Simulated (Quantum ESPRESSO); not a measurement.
# TlBr (Pm-3m): a volume series of phonon spectra, part 5 of 8

Which modes of TlBr drive its thermal expansion?

Quantum ESPRESSO 7.5; DFT PBE, scalar-relativistic, plane waves, GBRV ultrasoft pseudopotentials.

So far. Step 4 (Self-consistent run): On a basis chosen for the relaxed cell the pressure is 0.058 GPa, small enough for phonons. Step 5 (Zone-centre response): The Born charges sum to zero within 0.070 e; the rest is removed before use. Acoustic frequencies in this log differ from zero by the error of the sum rule, which ph.x does not impose.

## (6) Forces on a displaced cell

System of this step: TlBr. The structure is tetragonal, space group P4mm (No. 99). Conventional cell: a = 8.008 Å, b = 8.008 Å, c = 8.008 Å, α = 90.00°, β = 90.00°, γ = 90.00°. Nearest to Tl lie 8 Br at 3.47 to 3.48 Å. Nearest to Tl lie 8 Br at 3.46 to 3.47 Å. Br has 8 Tl at 3.46 to 3.48 Å nearest. Nearest to Br lie 8 Tl at 3.47 Å. Br has 8 Tl at 3.47 Å nearest. Br has 8 Tl at 3.47 Å nearest. Farther neighbours and most contacts between anions are not listed.

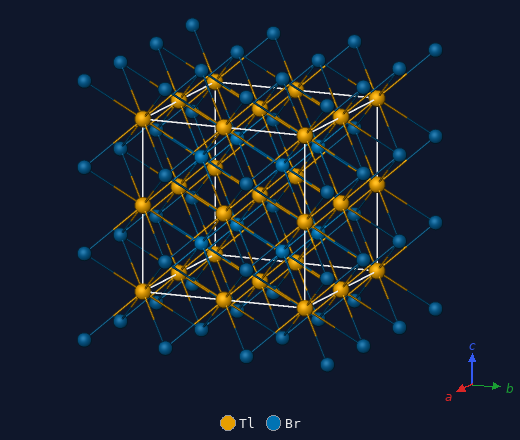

The cell of this step (thallium orange, bromine blue). Some periodic images of atoms are drawn too.

Input file disp-00002.in:

```
 &control
    calculation='scf',
    prefix='x',
    outdir='./tmp',
    pseudo_dir='./pseudo',
    tprnfor=.true.,
    disk_io='none',
 /
 &system
    ibrav=0,
    nat=16,
    ntyp=2,
    ecutwfc=40.0,
    ecutrho=240.0,
    occupations='fixed',
    nbnd=82,
 /
 &electrons
    conv_thr=1.0d-11,
    mixing_beta=0.7,
    electron_maxstep=100,
 /
ATOMIC_SPECIES
 Tl    204.3800  Tl.upf
 Br     79.9040  Br.upf
CELL_PARAMETERS angstrom
     8.007889670    0.000000000    0.000000000
     0.000000000    8.007889670    0.000000000
     0.000000000    0.000000000    8.007889670
ATOMIC_POSITIONS crystal
 Tl     0.000000000   0.000000000   0.000000000
 Tl     0.500000000   0.000000000   0.000000000
 Tl     0.000000000   0.500000000   0.000000000
 Tl     0.500000000   0.500000000   0.000000000
 Tl     0.000000000   0.000000000   0.500000000
 Tl     0.500000000   0.000000000   0.500000000
 Tl     0.000000000   0.500000000   0.500000000
 Tl     0.500000000   0.500000000   0.500000000
 Br     0.252497537   0.250000000   0.250000000
 Br     0.750000000   0.250000000   0.250000000
 Br     0.250000000   0.750000000   0.250000000
 Br     0.750000000   0.750000000   0.250000000
 Br     0.250000000   0.250000000   0.750000000
 Br     0.750000000   0.250000000   0.750000000
 Br     0.250000000   0.750000000   0.750000000
 Br     0.750000000   0.750000000   0.750000000
K_POINTS automatic
 3 3 3 0 0 0
```

Started as:

```
OMP_NUM_THREADS=1 mpirun -n 4 pw.x -nk 4 -in disp-00002.in > disp-00002.out
```

The program printed:

```text
[banner, memory and clock lines left out]
Program PWSCF v.7.5

     Message from routine setup:
     using ibrav=0 with symmetry is DISCOURAGED, use correct ibrav instead

     G-vector sticks info

     bravais-lattice index     =            0
     lattice parameter (alat)  =      15.1327  a.u.
     unit-cell volume          =    3465.3798 (a.u.)^3
     number of atoms/cell      =           16
     number of atomic types    =            2
     number of electrons       =       160.00
     number of Kohn-Sham states=           82
     kinetic-energy cutoff     =      40.0000  Ry
     charge density cutoff     =     240.0000  Ry
     scf convergence threshold =      1.0E-11
     mixing beta               =       0.7000
     number of iterations used =            8  plain     mixing
     Exchange-correlation=  SLA  PW   PBX  PBC
                           (   1   4   3   4   0   0   0)

     celldm(1)=  15.132718  celldm(2)=   0.000000  celldm(3)=   0.000000
     celldm(4)=   0.000000  celldm(5)=   0.000000  celldm(6)=   0.000000

     crystal axes: (cart. coord. in units of alat)
               a(1) = (   1.000000   0.000000   0.000000 )
               a(2) = (   0.000000   1.000000   0.000000 )
               a(3) = (   0.000000   0.000000   1.000000 )

     reciprocal axes: (cart. coord. in units 2 pi/alat)
               b(1) = (  1.000000  0.000000  0.000000 )
               b(2) = (  0.000000  1.000000  0.000000 )
               b(3) = (  0.000000  0.000000  1.000000 )

     PseudoPot. # 1 for Tl read from file:
     ./pseudo/Tl.upf
     Pseudo is Ultrasoft + core correction, Zval = 13.0
     Using radial grid of  899 points,  6 beta functions with:
                l(1) =   0
                l(2) =   0
                l(3) =   1
                l(4) =   1
                l(5) =   2
                l(6) =   2
     Q(r) pseudized with  6 coefficients,  rinner =    1.100   1.100   1.100
                                                       1.100   1.100

     PseudoPot. # 2 for Br read from file:
     ./pseudo/Br.upf
     Pseudo is Ultrasoft + core correction, Zval =  7.0
     Using radial grid of  879 points,  6 beta functions with:
                l(1) =   0
                l(2) =   0
                l(3) =   1
                l(4) =   1
                l(5) =   2
                l(6) =   2
     Q(r) pseudized with  8 coefficients,  rinner =    1.100   1.100   1.100
                                                       1.100   1.100

     atomic species   valence    mass     pseudopotential
     Tl               13.00   204.38000     Tl( 1.00)
     Br                7.00    79.90400     Br( 1.00)

      8 Sym. Ops. (no inversion) found ( 6 have fractional translation)

   Cartesian axes

     site n.     atom                  positions (alat units)
         1        Tl     tau(   1) = (   0.0000000   0.0000000   0.0000000  )
         2        Tl     tau(   2) = (   0.5000000   0.0000000   0.0000000  )
         3        Tl     tau(   3) = (   0.0000000   0.5000000   0.0000000  )
         4        Tl     tau(   4) = (   0.5000000   0.5000000   0.0000000  )
         5        Tl     tau(   5) = (   0.0000000   0.0000000   0.5000000  )
         6        Tl     tau(   6) = (   0.5000000   0.0000000   0.5000000  )
         7        Tl     tau(   7) = (   0.0000000   0.5000000   0.5000000  )
         8        Tl     tau(   8) = (   0.5000000   0.5000000   0.5000000  )
         9        Br     tau(   9) = (   0.2524975   0.2500000   0.2500000  )
        10        Br     tau(  10) = (   0.7500000   0.2500000   0.2500000  )
        11        Br     tau(  11) = (   0.2500000   0.7500000   0.2500000  )
        12        Br     tau(  12) = (   0.7500000   0.7500000   0.2500000  )
        13        Br     tau(  13) = (   0.2500000   0.2500000   0.7500000  )
        14        Br     tau(  14) = (   0.7500000   0.2500000   0.7500000  )
        15        Br     tau(  15) = (   0.2500000   0.7500000   0.7500000  )
        16        Br     tau(  16) = (   0.7500000   0.7500000   0.7500000  )

     number of k points=     6
                       cart. coord. in units 2pi/alat
        k(    1) = (   0.0000000   0.0000000   0.0000000), wk =   0.0740741
        k(    2) = (   0.0000000   0.0000000   0.3333333), wk =   0.2962963
        k(    3) = (   0.0000000   0.3333333   0.3333333), wk =   0.2962963
        k(    4) = (   0.3333333   0.3333333   0.3333333), wk =   0.5925926
        k(    5) = (   0.3333333   0.0000000   0.0000000), wk =   0.1481481
        k(    6) = (   0.3333333  -0.3333333   0.0000000), wk =   0.5925926

     Dense  grid:   217471 G-vectors     FFT dimensions: (  75,  80,  80)

     Smooth grid:   118289 G-vectors     FFT dimensions: (  64,  64,  64)

     Check: negative core charge=   -0.000004

     Initial potential from superposition of free atoms

     starting charge     159.9609, renormalised to     160.0000

     negative rho (up, down):  4.081E-01 0.000E+00
     Starting wfcs are  104 randomized atomic wfcs

     per-process dynamical memory:   211.5 Mb

     Self-consistent Calculation

     iteration #  1     ecut=    40.00 Ry     beta= 0.70
     Davidson diagonalization with overlap
     ethr =  1.00E-02,  avg # of iterations =  2.0

     Threshold (ethr) on eigenvalues was too large:
     Diagonalizing with lowered threshold

     Davidson diagonalization with overlap
     ethr =  3.30E-04,  avg # of iterations =  2.0

     negative rho (up, down):  4.056E-01 0.000E+00

     total energy              =   -1535.25473924 Ry
     estimated scf accuracy    <       0.49348155 Ry

     iteration #  2     ecut=    40.00 Ry     beta= 0.70
     Davidson diagonalization with overlap
     ethr =  3.08E-04,  avg # of iterations =  4.0

     negative rho (up, down):  4.052E-01 0.000E+00

     total energy              =   -1535.43724659 Ry
     estimated scf accuracy    <       0.18728978 Ry

     iteration #  3     ecut=    40.00 Ry     beta= 0.70
     Davidson diagonalization with overlap
     ethr =  1.17E-04,  avg # of iterations =  2.0

     negative rho (up, down):  4.036E-01 0.000E+00

     total energy              =   -1535.46430713 Ry
     estimated scf accuracy    <       0.00549287 Ry

     iteration #  4     ecut=    40.00 Ry     beta= 0.70
     Davidson diagonalization with overlap
     ethr =  3.43E-06,  avg # of iterations =  6.0

     negative rho (up, down):  4.033E-01 0.000E+00

     total energy              =   -1535.46998405 Ry
     estimated scf accuracy    <       0.00560431 Ry

     iteration #  5     ecut=    40.00 Ry     beta= 0.70
     Davidson diagonalization with overlap
     ethr =  3.43E-06,  avg # of iterations =  2.0

     negative rho (up, down):  4.032E-01 0.000E+00

     total energy              =   -1535.47023854 Ry
     estimated scf accuracy    <       0.00060869 Ry

     iteration #  6     ecut=    40.00 Ry     beta= 0.70
     Davidson diagonalization with overlap
     ethr =  3.80E-07,  avg # of iterations =  5.5

     negative rho (up, down):  4.031E-01 0.000E+00

     total energy              =   -1535.47070316 Ry
     estimated scf accuracy    <       0.00018840 Ry

     iteration #  7     ecut=    40.00 Ry     beta= 0.70
     Davidson diagonalization with overlap
     ethr =  1.18E-07,  avg # of iterations =  2.0

     negative rho (up, down):  4.031E-01 0.000E+00

     total energy              =   -1535.47063099 Ry
     estimated scf accuracy    <       0.00017379 Ry

     iteration #  8     ecut=    40.00 Ry     beta= 0.70
     Davidson diagonalization with overlap
     ethr =  1.09E-07,  avg # of iterations =  2.0

     negative rho (up, down):  4.031E-01 0.000E+00

     total energy              =   -1535.47065367 Ry
     estimated scf accuracy    <       0.00001147 Ry

     iteration #  9     ecut=    40.00 Ry     beta= 0.70
     Davidson diagonalization with overlap
     ethr =  7.17E-09,  avg # of iterations =  5.8

     negative rho (up, down):  4.031E-01 0.000E+00

     total energy              =   -1535.47066058 Ry
     estimated scf accuracy    <       0.00000049 Ry

     iteration # 10     ecut=    40.00 Ry     beta= 0.70
     Davidson diagonalization with overlap
     ethr =  3.03E-10,  avg # of iterations =  6.5

     negative rho (up, down):  4.031E-01 0.000E+00

     total energy              =   -1535.47066131 Ry
     estimated scf accuracy    <       0.00000005 Ry

     iteration # 11     ecut=    40.00 Ry     beta= 0.70
     Davidson diagonalization with overlap
     ethr =  3.41E-11,  avg # of iterations =  5.0

     negative rho (up, down):  4.031E-01 0.000E+00

     total energy              =   -1535.47066134 Ry
     estimated scf accuracy    <       0.00000001 Ry

     iteration # 12     ecut=    40.00 Ry     beta= 0.70
     Davidson diagonalization with overlap
     ethr =  6.80E-12,  avg # of iterations =  5.2

     negative rho (up, down):  4.031E-01 0.000E+00

     total energy              =   -1535.47066134 Ry
     estimated scf accuracy    <       0.00000002 Ry

     iteration # 13     ecut=    40.00 Ry     beta= 0.70
     Davidson diagonalization with overlap
     ethr =  6.80E-12,  avg # of iterations =  2.0

     negative rho (up, down):  4.031E-01 0.000E+00

     total energy              =   -1535.47066134 Ry
     estimated scf accuracy    <          4.8E-09 Ry

     iteration # 14     ecut=    40.00 Ry     beta= 0.70
     Davidson diagonalization with overlap
     ethr =  3.00E-12,  avg # of iterations =  2.2

     negative rho (up, down):  4.031E-01 0.000E+00

     total energy              =   -1535.47066134 Ry
     estimated scf accuracy    <          6.0E-11 Ry

     iteration # 15     ecut=    40.00 Ry     beta= 0.70
     Davidson diagonalization with overlap
     ethr =  1.00E-13,  avg # of iterations =  7.2

     negative rho (up, down):  4.031E-01 0.000E+00

     total energy              =   -1535.47066134 Ry
     estimated scf accuracy    <          1.6E-10 Ry

     iteration # 16     ecut=    40.00 Ry     beta= 0.70
     Davidson diagonalization with overlap
     ethr =  1.00E-13,  avg # of iterations =  2.0

     negative rho (up, down):  4.031E-01 0.000E+00

     total energy              =   -1535.47066134 Ry
     estimated scf accuracy    <          3.3E-11 Ry

     iteration # 17     ecut=    40.00 Ry     beta= 0.70
     Davidson diagonalization with overlap
     ethr =  1.00E-13,  avg # of iterations =  1.8

     negative rho (up, down):  4.031E-01 0.000E+00

     End of self-consistent calculation

          k = 0.0000 0.0000 0.0000 ( 14795 PWs)   bands (ev):

    -8.5825  -8.3599  -8.3599  -8.3598  -8.2518  -8.2517  -8.2517  -8.0753
    -5.0258  -5.0245  -5.0148  -5.0148  -5.0131  -4.9820  -4.9820  -4.9820
    -4.9554  -4.9552  -4.9552  -4.9134  -4.9134  -4.9128  -4.9127  -4.9127
    -4.9127  -4.9021  -4.9021  -4.9020  -4.8973  -4.8973  -4.8968  -4.8968
    -4.8960  -4.8960  -4.8610  -4.8609  -4.8607  -4.8585  -4.8561  -4.8561
    -4.8505  -4.8504  -4.8486  -4.8109  -4.8078  -4.8078  -4.8051  -4.8022
    -0.3833  -0.3833  -0.3832   0.4362   1.3273   1.3273   1.3274   2.2423
     2.2423   2.2423   2.2423   2.2424   2.2424   2.2796   3.2186   3.2187
     3.2187   3.8226   3.8226   3.8227   4.3042   4.3042   4.3043   4.3043
     4.3043   4.3044   4.3872   4.3872   4.3873   5.0425   5.0426   5.0426
     6.9530   6.9531

          k = 0.0000 0.0000 0.3333 ( 14766 PWs)   bands (ev):

    -8.5294  -8.4182  -8.3332  -8.3331  -8.2791  -8.2791  -8.2096  -8.1215
    -5.0219  -5.0170  -4.9960  -4.9932  -4.9896  -4.9642  -4.9640  -4.9608
    -4.9608  -4.9496  -4.9317  -4.9193  -4.9186  -4.9177  -4.9093  -4.9088
    -4.9021  -4.9008  -4.9007  -4.9001  -4.8996  -4.8992  -4.8884  -4.8856
    -4.8856  -4.8851  -4.8842  -4.8759  -4.8754  -4.8720  -4.8697  -4.8626
    -4.8611  -4.8544  -4.8519  -4.8441  -4.8368  -4.8355  -4.8072  -4.8055
[...]
7.7857   7.7859

          k = 0.0000 0.3333 0.3333 ( 14808 PWs)   bands (ev):

[...]
7.8690   8.2889

          k = 0.3333 0.3333 0.3333 ( 14799 PWs)   bands (ev):

[...]
8.4160   8.4161

          k = 0.3333 0.0000 0.0000 ( 14766 PWs)   bands (ev):

[...]
7.7858   7.7859

          k = 0.3333-0.3333 0.0000 ( 14808 PWs)   bands (ev):

[...]
-4.9319  -4.9317  -4.9291  -4.9279  -4.9274  -4.9161  -4.9156  -4.9110
    -4.9053  -4.9045  -4.8974  -4.8960  -4.8957  -4.8952  -4.8906  -4.8862
    -4.8824  -4.8807  -4.8803  -4.8783  -4.8774  -4.8771  -4.8718  -4.8712
    -4.8671  -4.8664  -4.8639  -4.8619  -4.8606  -4.8362  -4.8346  -4.8243
    -0.0211  -0.0186   0.0851   0.1709   0.3533   0.7621   0.7665   1.3849
     2.5923   2.7615   2.7632   3.0038   3.2769   3.3060   3.3114   3.3477
     3.3527   3.3733   3.4324   3.4455   3.9765   3.9788   3.9807   4.0249
     4.0381   4.2189   4.2209   4.2545   4.3164   4.5321   4.7247   4.7291
     7.8690   8.2887

     highest occupied, lowest unoccupied level (ev):     5.0426    6.9530

!    total energy              =   -1535.47066134 Ry
     estimated scf accuracy    <          7.9E-13 Ry

     The total energy is the sum of the following terms:
     one-electron contribution =    -252.77331686 Ry
     hartree contribution      =     231.18778201 Ry
     xc contribution           =    -705.58995321 Ry
     ewald contribution        =    -808.29517329 Ry

     convergence has been achieved in  17 iterations

     negative rho (up, down):  4.031E-01 0.000E+00

     Forces acting on atoms (cartesian axes, Ry/au):

     atom    1 type  1   force =     0.00001740    0.00002479    0.00002479
     atom    2 type  1   force =     0.00002379   -0.00003074   -0.00003074
     atom    3 type  1   force =     0.00001740   -0.00002479    0.00002479
     atom    4 type  1   force =     0.00002379    0.00003074   -0.00003074
     atom    5 type  1   force =     0.00001740    0.00002479   -0.00002479
     atom    6 type  1   force =     0.00002379   -0.00003074    0.00003074
     atom    7 type  1   force =     0.00001740   -0.00002479   -0.00002479
     atom    8 type  1   force =     0.00002379    0.00003074    0.00003074
     atom    9 type  2   force =    -0.00092865    0.00000000    0.00000000
     atom   10 type  2   force =     0.00052920    0.00000000    0.00000000
     atom   11 type  2   force =    -0.00007219    0.00000000    0.00000000
     atom   12 type  2   force =     0.00010060    0.00000000    0.00000000
     atom   13 type  2   force =    -0.00007219    0.00000000    0.00000000
     atom   14 type  2   force =     0.00010060    0.00000000    0.00000000
     atom   15 type  2   force =    -0.00019073    0.00000000    0.00000000
     atom   16 type  2   force =     0.00036860    0.00000000    0.00000000

     Total force =     0.001167     Total SCF correction =     0.000001
     Message from routine punch:
     Nothing written, as per user request (disk_io='none')
```

The job ended after 2.9 min (4 MPI ranks of Intel Xeon at 2.70GHz, shared host).

This step gave:

| Property | Result |
| --- | --- |
| gap on the k-mesh | 1.910 eV |

At this level the gap is 1.91 eV on the k-mesh of the self-consistent run, which can miss the band edges.

## (7) A displaced supercell

One atom (for the harmonic constants) or a pair of atoms (for the cubic ones) is moved by a few hundredths of an ångström; the forces on all atoms give a column of force constants. The threshold is tight because the forces are small.

disp-00001.in, as its differences from disp-00002.in of step 6:

```diff
@@ -30,3 +30,3 @@
 ATOMIC_POSITIONS crystal
- Tl     0.000000000   0.000000000   0.000000000
+ Tl     0.002497537   0.000000000   0.000000000
  Tl     0.500000000   0.000000000   0.000000000
@@ -38,3 +38,3 @@
  Tl     0.500000000   0.500000000   0.500000000
- Br     0.252497537   0.250000000   0.250000000
+ Br     0.250000000   0.250000000   0.250000000
  Br     0.750000000   0.250000000   0.250000000
```

Started as:

```
OMP_NUM_THREADS=1 mpirun -n 4 pw.x -nk 4 -in disp-00001.in > disp-00001.out
```

The program printed:

```text
[banner, memory and clock lines left out]
Program PWSCF v.7.5

     Message from routine setup:
     using ibrav=0 with symmetry is DISCOURAGED, use correct ibrav instead

     G-vector sticks info

     bravais-lattice index     =            0
     lattice parameter (alat)  =      15.1327  a.u.
     unit-cell volume          =    3465.3798 (a.u.)^3
     number of atoms/cell      =           16
     number of atomic types    =            2
     number of electrons       =       160.00
[...]
atom    1 type  1   force =    -0.00069046    0.00000000    0.00000000
     atom    2 type  1   force =     0.00057584    0.00000000    0.00000000
     atom    3 type  1   force =    -0.00020308    0.00000000    0.00000000
[...]
atom   15 type  2   force =     0.00003300   -0.00004066   -0.00004066
     atom   16 type  2   force =     0.00000702    0.00001484    0.00001484

     Total force =     0.001017     Total SCF correction =     0.000006
     Message from routine punch:
     Nothing written, as per user request (disk_io='none')
[key lines of the parts left out:]
!    total energy              =   -1535.47065799 Ry
convergence has been achieved in  17 iterations
```

Elapsed: 3 min, on 4 MPI ranks; 12 min of CPU time.

[end of part 5 of 8]

[Logs are printed without paths, hosts, clocks, repeated set-up lines and the standing remarks that a program may print on its own settings, such as how far it seeks lower states.]

[Hosts, paths, dates, database ids (printed as entryN), source tags and the programs' standing remarks are cut or masked in the printed files.]

[A step with changed settings may run another functional than the one named; its input shows which.]

[Of the runs on displaced cells, only some may be shown.]
